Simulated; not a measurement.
# Run report: FeP, field-gradient calculation (part 1 of 2)

The run: field-gradient calculation of FeP (Pnma, 8 atoms in the cell). Method and program: DFT, LDA, plane-wave PAW, default files, scalar-relativistic, spin-polarised.

It belongs to a series of runs on one base structure; here: functional LDA at the relaxed positions. Figures and captions count atoms from 1; the log counts them from 0 in places.

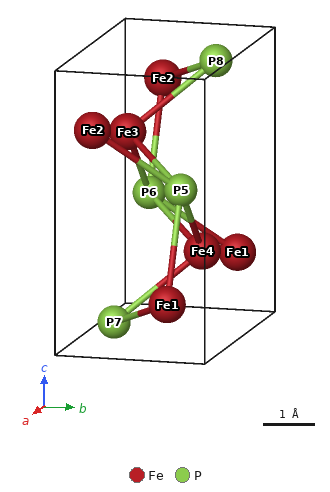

Figure 1. The input geometry (ball-and-stick view of the cell of the calculation, seen slightly off an axis; atoms are numbered from 1 in the order of the input). Near neighbours in the crystal (not all of them lie inside the picture): Fe has 6 P at 2.23 to 2.36 Å; P has 6 Fe at 2.23 to 2.36 Å.

Input file
```yaml
crystal:
  lattice:
    - [5.187, 0.0, 0.0]
    - [0.0, 3.093, 0.0]
    - [0.0, 0.0, 5.793]
  atoms:
    - { symbol: Fe, position: [1.0011888418, 0.75, 0.2018973446], spin: 5.0 }
    - { symbol: Fe, position: [-0.0011888418, 0.25, 0.7981026554], spin: 5.0 }
    - { symbol: Fe, position: [0.4988111582, 0.25, 0.7018973446], spin: 5.0 }
    - { symbol: Fe, position: [0.5011888418, 0.75, 0.2981026554], spin: 5.0 }
    - { symbol: P, position: [0.8081204317, 0.75, 0.5683343756] }
    - { symbol: P, position: [0.1918795683, 0.25, 0.4316656244] }
    - { symbol: P, position: [0.6918795683, 0.25, 0.0683343756] }
    - { symbol: P, position: [0.3081204317, 0.75, 0.9316656244] }
magnetization:
  spin_polarized: true
kpoints:
  mp_grid: { grid: [9, 15, 8] }
scf:
  occupations: { method: fermi_dirac, width: 0.05 }
hamiltonian:
  xc: lda
  pseudopotentials: { kind: paw }
output:
  forces: true
  stress: true
  populations: true
  efg: { quadrupole_moments_barn: { Fe: 0.16 }, contact_densities: true }
  write_density: true
  write_potential: true
  elf: true
  volumetric_format: npy
```

Machine: 4 threads of Intel Xeon (Granite Rapids), 64 GiB of memory available, shared host.

Run as:
```bash
dft run input.yaml --threads 4 --pin off --max-ram 8192MiB --backend cpu --events-out ev --progress --plain --runs-dir out
```

The program's output
```
Warning: where an SCF of this run starts from atoms to list the orders of its open shells, Fe (sites 0, 1, 2, 3, from 0) starts with 4.00 μB on its 3d shell, in the place of the 5.00 μB that the deck gives it: its open shells can hold no more by Hund's first rule. To start from spheres of the given moment, type scf.initial_density.shell_occupations: []
Engine: dft, x86_64-unknown-linux-gnu
Pseudopotentials: kind: paw
Pseudopotential: Fe, paw, valence charge 16, recommended cutoff 420 eV (normal), Fe.paw
Pseudopotential: P, paw, valence charge 5, recommended cutoff 420 eV (normal), P.paw
Functional definition: SPW92
  exchange = slater_x
  correlation = pw_c
Crystal: 8 atoms, lattice volume = 92.939 Å³
Basis set: ecut = 420 eV, 1817 PW (Γ)
Bands: 63, of which v1, the nominal top of the filled ones, is band 42 counted from 1 (41 counted from 0)
Symmetry: 8 space group operations
Space group: Pnma (ITA 62), of the structure as read, at distance tolerance 4.5e-5 Å
Magnetic group: BNS 62.441 (UNI 539), of the structure as read, at distance tolerance 4.5e-5 Å
k-points: 200 of 1080
Non-local potential: Fe, projectors of the file, l = 0: 3, l = 1: 2, l = 2: 3, l = 3: 1
Non-local potential: P, projectors of the file, l = 0: 2, l = 1: 2, l = 2: 2
PAW form: soft (Blöchl's): semilocal exchange-correlation on the pseudo side does not see the compensation charge
PAW frozen core: Fe, regenerated for the run's functional, and the local potential with it (the file was generated under x = pbe(κ = 0.804, μ = 0.2195149727645171), c = pbe(β = 0.06672455060314922))
PAW frozen core: P, regenerated for the run's functional, and the local potential with it (the file was generated under x = pbe(κ = 0.804, μ = 0.2195149727645171), c = pbe(β = 0.06672455060314922))
PAW one-centre angular grid: Fe, 590 points (default); XC on 64 Gauss nodes
PAW one-centre angular grid: P, 110 points (default); XC on 64 Gauss nodes
Initial density: superposition of atomic densities (chi_scale 0.1, normalization cell)
Starting moments: Σ|m| = 20 μB on 4 of 8 sites
Initial wavefunctions: pseudopotential atomic-orbital guess
Functional: x = slater, c = lda
SCF iter   1: F=—  HF=-20594.032964 eV  |F-HF|=—  |Δ(HF+E_count)|=         —  Δρ=2.96e-1 (↑2.96e-1 ↓1.97e-1)  dr2=7.55e0  dr2_m=5.09e1  M=2.666 μB ∫|m|=3.497 μB  β_m=0.30  ethr=3.10e-3  ⟨swp⟩=6.8  Hψ=104876  notcnv=0  defer=139
Mixer restart at iter 1: flushing history
preconditioner: auto → Kerker (q_TF=auto, 2.683 Å⁻¹)  [metal: Δε(μ)=0.000 eV  Ē_g=9.692 eV  σ=0.050 eV  W_gap=0.00  n_scr=38 (ndim 8)  ℏωp=27.8 eV  f_vac=0.000  D(μ)=5.40/eV (n_scr^D=54)]
spin=Collinear: Kerker preconditioning applied to the charge; magnetization (m = ρ↑ − ρ↓) channel mixes plain (no charge-response kernel on spin).
SCF iter   2: F=—  HF=-20587.760210 eV  |F-HF|=—  |Δ(HF+E_count)|=    6.27e0  Δρ=1.81e-1 (↑1.81e-1 ↓1.74e-1)  dr2=9.61e-1  dr2_m=2.65e1  M=2.444 μB ∫|m|=3.245 μB  β_m=0.62  ethr=3.10e-3  ⟨swp⟩=2.9  Hψ=45189  notcnv=0  defer=4257
SCF iter   3: F=—  HF=-20592.253113 eV  |F-HF|=—  |Δ(HF+E_count)|=    4.49e0  Δρ=8.47e-2 (↑8.47e-2 ↓2.00e-2)  dr2=3.82e0  dr2_m=1.42e0  M=1.614 μB ∫|m|=2.078 μB  β_m=0.57  ethr=1.14e-3  ⟨swp⟩=3.7  Hψ=55831  notcnv=0  defer=4226
SCF iter   4: F=—  HF=-20590.118958 eV  |F-HF|=—  |Δ(HF+E_count)|=    2.13e0  Δρ=1.61e-2 (↑8.61e-3 ↓1.61e-2)  dr2=7.70e-1  dr2_m=2.55e-2  M=1.432 μB ∫|m|=1.806 μB  β_m=0.72  ethr=1.14e-3  ⟨swp⟩=3.0  Hψ=53855  notcnv=0  defer=4244
SCF iter   5: F=—  HF=-20589.903144 eV  |F-HF|=—  |Δ(HF+E_count)|=   2.16e-1  Δρ=9.52e-3 (↑5.30e-3 ↓9.52e-3)  dr2=1.23e-1  dr2_m=5.06e-3  M=1.373 μB ∫|m|=1.634 μB  β_m=0.86  ethr=9.16e-4  ⟨swp⟩=2.2  Hψ=36085  notcnv=0  defer=4235
SCF iter   6: F=—  HF=-20589.949036 eV  |F-HF|=—  |Δ(HF+E_count)|=   4.59e-2  Δρ=5.92e-3 (↑4.62e-3 ↓5.92e-3)  dr2=7.54e-2  dr2_m=4.49e-4  M=1.396 μB ∫|m|=1.663 μB  β_m=0.93  ethr=1.46e-4  ⟨swp⟩=2.0  Hψ=31976  notcnv=0  defer=4233
SCF iter   7: F=—  HF=-20589.948767 eV  |F-HF|=—  |Δ(HF+E_count)|=   2.70e-4  Δρ=5.89e-4 (↑4.50e-4 ↓5.89e-4)  dr2=7.29e-4  dr2_m=9.47e-6  M=1.410 μB ∫|m|=1.685 μB  β_m=0.97  ethr=8.98e-5  ⟨swp⟩=2.0  Hψ=34229  notcnv=0  defer=4233
SCF iter   8: F=—  HF=-20589.948764 eV  |F-HF|=—  |Δ(HF+E_count)|=   2.29e-6  Δρ=6.60e-5 (↑6.43e-5 ↓6.60e-5)  dr2=1.58e-5  dr2_m=7.34e-8  M=1.412 μB ∫|m|=1.686 μB  β_m=0.98  ethr=8.68e-7  ⟨swp⟩=2.1  Hψ=38790  notcnv=0  defer=4233
SCF iter   9: F=—  HF=-20589.948763 eV  |F-HF|=—  |Δ(HF+E_count)|=   1.17e-6  Δρ=1.57e-5 (↑1.01e-5 ↓1.57e-5)  dr2=3.27e-7  dr2_m=3.14e-8  M=1.412 μB ∫|m|=1.686 μB  β_m=0.97  ethr=1.88e-8  ⟨swp⟩=2.7  Hψ=39002  notcnv=0  defer=4233
SCF iter  10: F=—  HF=-20589.948763 eV  |F-HF|=—  |Δ(HF+E_count)|=   4.85e-8  Δρ=8.62e-6 (↑8.62e-6 ↓7.46e-6)  dr2=2.46e-7  dr2_m=9.92e-10  M=1.412 μB ∫|m|=1.686 μB  β_m=0.99  ethr=3.89e-10  ⟨swp⟩=2.4  Hψ=39066  notcnv=0  defer=4233
SCF iter  11: F=—  HF=-20589.948763 eV  |F-HF|=—  |Δ(HF+E_count)|=   1.40e-8  Δρ=4.84e-6 (↑4.84e-6 ↓3.83e-6)  dr2=6.28e-8  dr2_m=2.48e-10  M=1.412 μB ∫|m|=1.686 μB  β_m=0.95  ethr=2.93e-10  ⟨swp⟩=1.1  Hψ=25257  notcnv=0  defer=4233
SCF iter  12: F=-20589.948763 eV  HF=-20589.948763 eV  |F-HF|=1.56e-10  |Δ(HF+E_count)|=   8.02e-9  Δρ=3.65e-7 (↑1.60e-7 ↓3.65e-7)  dr2=1.89e-10  dr2_m=2.67e-11  M=1.412 μB ∫|m|=1.686 μB  ethr=7.48e-11  ⟨swp⟩=11.8  Hψ=164198  notcnv=0
SCF 1 converged in 12 iterations: F = -20589.948763 eV  dr2 = 1.89e-10
  greatest PAW one-centre occupation: 1.002 electrons in one spin orbital (limit 2), on the Fe atom at site 3 (counted from 0), in its partial waves of l = 1
Symmetry: 4 space group operations
k-points: 200 of 1080 (time reversal used)
SCF iter   1: F=—  HF=-20592.850827 eV  |F-HF|=—  |Δ(HF+E_count)|=         —  Δρ=2.26e-1 (↑2.26e-1 ↓2.26e-1)  dr2=7.35e0  dr2_m=4.08e1  M=0.000 μB ∫|m|=4.639 μB  β_m=0.30  ethr=3.10e-3  ⟨swp⟩=5.7  Hψ=102030  notcnv=0  defer=1142
Mixer restart at iter 1: flushing history
preconditioner: auto → Kerker (q_TF=auto, 2.683 Å⁻¹)  [metal: Δε(μ)=0.013 eV  Ē_g=9.717 eV  σ=0.050 eV  W_gap=0.06  n_scr=38 (ndim 8)  ℏωp=27.8 eV  f_vac=0.000  D(μ)=2.80/eV (n_scr^D=16)]
spin=Collinear: Kerker preconditioning applied to the charge; magnetization (m = ρ↑ − ρ↓) channel mixes plain (no charge-response kernel on spin).
SCF iter   2: F=—  HF=-20587.168171 eV  |F-HF|=—  |Δ(HF+E_count)|=    5.68e0  Δρ=1.56e-1 (↑1.56e-1 ↓1.56e-1)  dr2=9.28e-1  dr2_m=2.05e1  M=0.000 μB ∫|m|=4.509 μB  β_m=0.60  ethr=3.10e-3  ⟨swp⟩=2.7  Hψ=43707  notcnv=0  defer=4362
SCF iter   3: F=—  HF=-20591.675618 eV  |F-HF|=—  |Δ(HF+E_count)|=    4.51e0  Δρ=6.78e-2 (↑6.78e-2 ↓6.78e-2)  dr2=2.23e0  dr2_m=2.81e0  M=0.000 μB ∫|m|=2.881 μB  β_m=0.59  ethr=1.10e-3  ⟨swp⟩=3.4  Hψ=53605  notcnv=0  defer=4354
SCF iter   4: F=—  HF=-20590.142290 eV  |F-HF|=—  |Δ(HF+E_count)|=    1.53e0  Δρ=1.33e-2 (↑1.33e-2 ↓1.33e-2)  dr2=7.21e-1  dr2_m=4.05e-2  M=0.000 μB ∫|m|=2.407 μB  β_m=0.74  ethr=1.10e-3  ⟨swp⟩=3.0  Hψ=52766  notcnv=0  defer=4380
SCF iter   5: F=—  HF=-20589.883751 eV  |F-HF|=—  |Δ(HF+E_count)|=   2.59e-1  Δρ=1.16e-2 (↑1.16e-2 ↓1.16e-2)  dr2=2.64e-1  dr2_m=3.28e-2  M=-0.000 μB ∫|m|=2.102 μB  β_m=0.87  ethr=8.59e-4  ⟨swp⟩=2.2  Hψ=37415  notcnv=0  defer=4380
SCF iter   6: F=—  HF=-20589.980177 eV  |F-HF|=—  |Δ(HF+E_count)|=   9.64e-2  Δρ=7.52e-3 (↑7.52e-3 ↓7.51e-3)  dr2=1.56e-1  dr2_m=4.14e-3  M=0.000 μB ∫|m|=2.193 μB  β_m=0.93  ethr=3.15e-4  ⟨swp⟩=2.0  Hψ=32754  notcnv=0  defer=4372
SCF iter   7: F=—  HF=-20589.983860 eV  |F-HF|=—  |Δ(HF+E_count)|=   3.68e-3  Δρ=1.36e-3 (↑1.35e-3 ↓1.36e-3)  dr2=5.65e-3  dr2_m=1.00e-5  M=-0.000 μB ∫|m|=2.246 μB  β_m=0.97  ethr=1.86e-4  ⟨swp⟩=2.0  Hψ=33352  notcnv=0  defer=4372
SCF iter   8: F=—  HF=-20589.984052 eV  |F-HF|=—  |Δ(HF+E_count)|=   1.92e-4  Δρ=4.06e-4 (↑4.06e-4 ↓3.49e-4)  dr2=4.58e-4  dr2_m=2.13e-6  M=-0.000 μB ∫|m|=2.251 μB  β_m=0.74  ethr=6.73e-6  ⟨swp⟩=2.0  Hψ=34209  notcnv=0  defer=4372
SCF iter   9: F=—  HF=-20589.984037 eV  |F-HF|=—  |Δ(HF+E_count)|=   1.49e-5  Δρ=1.26e-4 (↑6.55e-5 ↓1.26e-4)  dr2=2.58e-5  dr2_m=2.34e-6  M=-0.000 μB ∫|m|=2.253 μB  β_m=0.75  ethr=5.45e-7  ⟨swp⟩=2.3  Hψ=34620  notcnv=0  defer=4372
SCF iter  10: F=—  HF=-20589.984036 eV  |F-HF|=—  |Δ(HF+E_count)|=   7.66e-7  Δρ=2.96e-5 (↑1.97e-5 ↓2.96e-5)  dr2=2.01e-6  dr2_m=7.18e-8  M=0.000 μB ∫|m|=2.254 μB  β_m=0.87  ethr=3.07e-8  ⟨swp⟩=2.0  Hψ=34230  notcnv=0  defer=4372
SCF iter  11: F=—  HF=-20589.984037 eV  |F-HF|=—  |Δ(HF+E_count)|=   1.08e-6  Δρ=1.80e-5 (↑1.80e-5 ↓1.73e-5)  dr2=1.21e-6  dr2_m=1.17e-9  M=0.000 μB ∫|m|=2.254 μB  β_m=0.92  ethr=2.40e-9  ⟨swp⟩=1.4  Hψ=25771  notcnv=0  defer=4372
SCF iter  12: F=—  HF=-20589.984037 eV  |F-HF|=—  |Δ(HF+E_count)|=   3.62e-8  Δρ=4.10e-6 (↑4.10e-6 ↓3.68e-6)  dr2=4.60e-8  dr2_m=4.12e-10  M=0.000 μB ∫|m|=2.254 μB  β_m=0.96  ethr=1.44e-9  ⟨swp⟩=2.0  Hψ=29260  notcnv=0  defer=4372
SCF iter  13: F=—  HF=-20589.984037 eV  |F-HF|=—  |Δ(HF+E_count)|=   1.22e-8  Δρ=6.20e-6 (↑6.09e-6 ↓6.20e-6)  dr2=1.84e-7  dr2_m=2.65e-10  M=-0.000 μB ∫|m|=2.254 μB  β_m=0.91  ethr=5.48e-11  ⟨swp⟩=1.2  Hψ=26770  notcnv=0  defer=4372
SCF iter  14: F=-20589.984037 eV  HF=-20589.984037 eV  |F-HF|=7.89e-9  |Δ(HF+E_count)|=   7.66e-9  Δρ=1.43e-6 (↑1.43e-6 ↓1.27e-6)  dr2=8.02e-9  dr2_m=8.57e-12  M=-0.000 μB ∫|m|=2.254 μB  ethr=5.48e-11  ⟨swp⟩=12.1  Hψ=164777  notcnv=0
SCF 2 converged in 14 iterations: F = -20589.984037 eV  dr2 = 8.02e-9
  greatest PAW one-centre occupation: 1.002 electrons in one spin orbital (limit 2), on the Fe atom at site 1 (counted from 0), in its partial waves of l = 1
WARN: the input gives starting moments of one sign, and an SCF from antiferromagnetic starting moments (5.00, -5.00, -5.00, 5.00, 0.00, 0.00, 0.00, 0.00 Bohr magnetons, atom by atom) closed 35.27 meV lower in free energy than the state that the run had reached (-20589.948763 eV): every number and product of the report is of that SCF, unless a later one, a look outside its group or a two-sided probe led on from there, or a search from the state of the run's own order led to another. It is not held to 4 operations of the crystal's symmetry, which are not found to keep those moments or, where shells were raised to Hund's moment, may not keep their filling. The bands of the close that named these starting moments, or of the one ahead of a search that led to it (under cold or Methfessel-Paxton smearing those of the Gaussian ahead of it) read a cost of -30.44 meV for the turn to them, carried on from a small turn (-30.44 by the pairs of d shells alone). To have the other state, type scf.lower_state_search: off, or lock its moments (magnetization.spin_locking)
SCF converged after 14 iterations
Magnetization: -0.0000 μB (42.0000 up, 42.0000 down)
Absolute magnetization: 2.2546 μB (∫|ρ↑−ρ↓|, with the PAW one-centre terms)
Spin contamination: 0.7211 ħ² per cell (⟨S²⟩ above its minimum at these occupations)
Per-site moments (μB) at R_I (Å): [(0.5039683729374416, 0.921019069864423), (-0.5039697787708401, 0.9210190698644227), (-0.5039697787708394, 0.9210190698644227), (0.5039683729374409, 0.921019069864423), (0.00046954180518847863, 0.921019069864423), (-0.0004692762270809452, 0.9210190698644227), (-0.0004692762270806249, 0.9210190698644227), (0.00046954180518880915, 0.921019069864423)]
Free energy (F): -20589.984037 eV
Harris-Foulkes:  -20589.984037 eV  (|F-HF|=7.89e-9)
Internal energy: -20589.962088 eV  (E = F + TS)
E sigma→0 (E₀):  -20589.973063 eV
Entropy (-TS):   -0.021950 eV (-2.744 meV/atom)
Fermi energy:    15.858020 eV
--- Per-component energies (eV) ---
  E_band       = -836.707094
  E_kinetic    = 1724.801335
  E_local      = -10587.702475  (includes V_loc(G=0)·N_el)
  E_nonlocal   = 1010.980291
  E_hartree    = 4550.817288
  E_xc         = -727.544154
  E_vxc        = -868.748963  (∫ρ·V_xc dr)
  E_paw        = -7376.160629  (= ΣΔE_a)
  E_vpaw       = -1217.682949  (= ΣTr[D̂ρ^β])
  E_aug_tail   = 0.003378  (compensation charges beyond the density's cutoff)
  E_ewald      = -9187.232671
  E_core_change = 2.075549  (= ΣΔE_core)
  E_smearing   = -0.021950  (= −TS)
  E_closure    = 0.000000  (closes the sum)
  Σ components = -20589.984037   (vs F -20589.984037, Δ=0.00e0)
--- Forces (eV/Å), atoms counted from 1 ---
  atom   1  Fe     0.02359840     0.00000000     0.13336304
  atom   2  Fe    -0.02359638     0.00000000    -0.13335259
  atom   3  Fe    -0.02359638     0.00000000     0.13335259
  atom   4  Fe     0.02359840     0.00000000    -0.13336304
  atom   5  P     -0.15283411     0.00000000     0.04834286
  atom   6  P      0.15282734     0.00000000    -0.04836623
  atom   7  P      0.15282734     0.00000000     0.04836623
  atom   8  P     -0.15283411     0.00000000    -0.04834286
  max |Σ_I F_I| component: 9.49e-6 eV/Å
--- Stress (GPa, compression-positive) ---
      -18.033807       0.000000       0.000000
        0.000000     -16.506585       0.000000
        0.000000       0.000000     -17.867009
  P = ⅓ Tr σ = -17.4691 GPa (-174.691 kbar)
```

The run behind this (8 atoms in its input) took 1.8 min of wall time on 4 threads of Intel Xeon 6975P-C (Granite Rapids). The machine was shared, so the time is rough. The program was a development build.
